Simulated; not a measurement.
# Vibrational modes of CSO

CSO in the trigonal space group R3m; a = 6.499 Å and c = 5.986 Å. The arrows show how the atoms move in three of the vibrations at the zone centre; half a period later all arrows turn round. Modes computed with PBEsol by linear response (a plane-wave cutoff of 420 eV and 6 × 6 × 6 k-points), at the computed lattice constants.

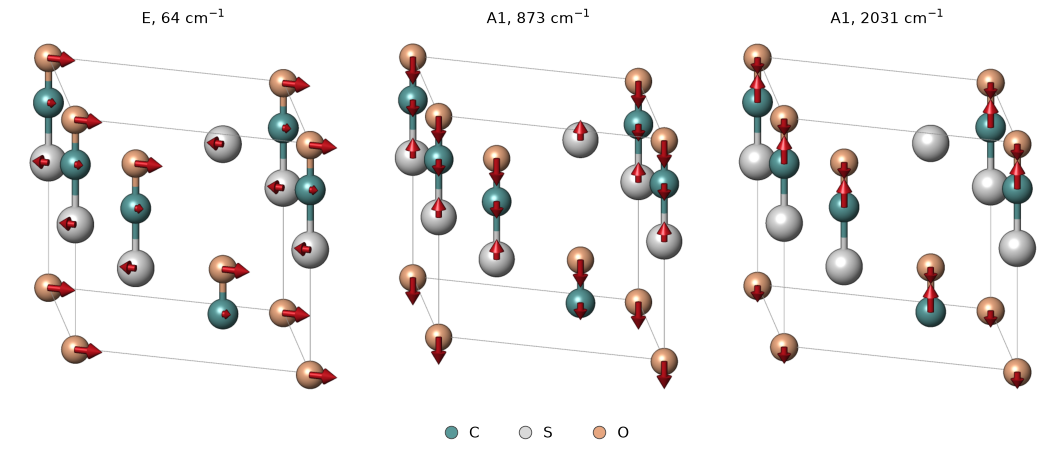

- The E mode at 64 cm⁻¹ is twofold, so the motion can also point elsewhere; in it O has 55 % of the kinetic energy.
- The A1 mode at 873 cm⁻¹: S has 45 % of the kinetic energy.
- The A1 mode at 2031 cm⁻¹: C has 68 % of the kinetic energy. It absorbs infrared light.
- The electric field that a polar vibration sets up near the zone centre splits off a longitudinal mode at a higher frequency, which isn't drawn here.

Away from the zone centre this structure has imaginary frequencies with PBEsol, so it isn't stable at this level.

The structure is taken as given: this run doesn't tell whether it is the form that the compound takes at room conditions.

Measured cost: 14 s on 4 threads of Arm Neoverse V2, shared host (DFPT phonons, PBEsol, CSO, 3 atoms, k-mesh 6×6×6, cutoff 420 eV).
